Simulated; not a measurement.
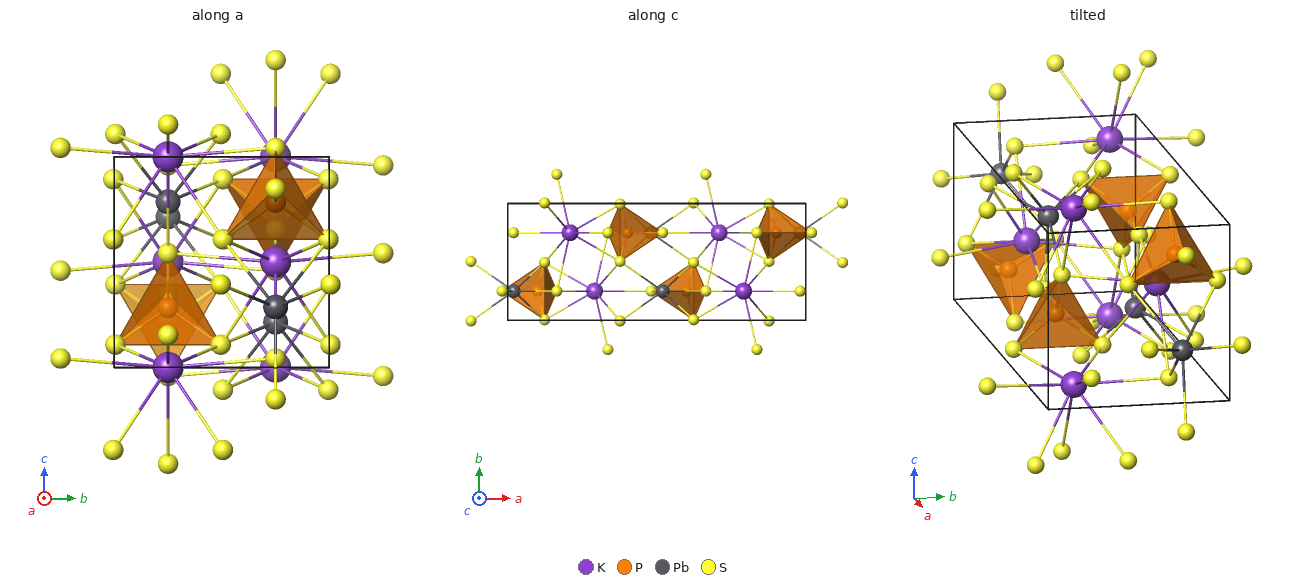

Crystal structure, polyhedral style, seen along the a axis, along the c axis and slightly off an axis. The edges of the conventional unit cell are marked. Some atoms of the next cells are drawn as well. Cell: a = 17.114 Å, b = 6.708 Å, c = 6.568 Å, α = 90.00°, β = 90.00°, γ = 90.00°.

Summary of the structure:

- It has the composition KPPbS₄.
- Symmetry: Pnma (No. 62), primitive orthorhombic lattice.
- Content of the cell: 4 K, 4 P, 4 Pb, 16 S (Z = 4).
- The coordination, counted out to bonding distance, is K 8, P 4, Pb 6 and S 3 to 5 (mean 4.5).

The model was built from a structure listed in the Materials Project. Earlier steps of the study may have refined or changed the cell and positions. It was set up as input for a calculation with the program.

Run time: the run behind this (28 atoms in its input) was stopped at its time limit after 6.4 min of wall time on one thread of Arm Neoverse V2. The host was shared with other jobs. The program was a development build.
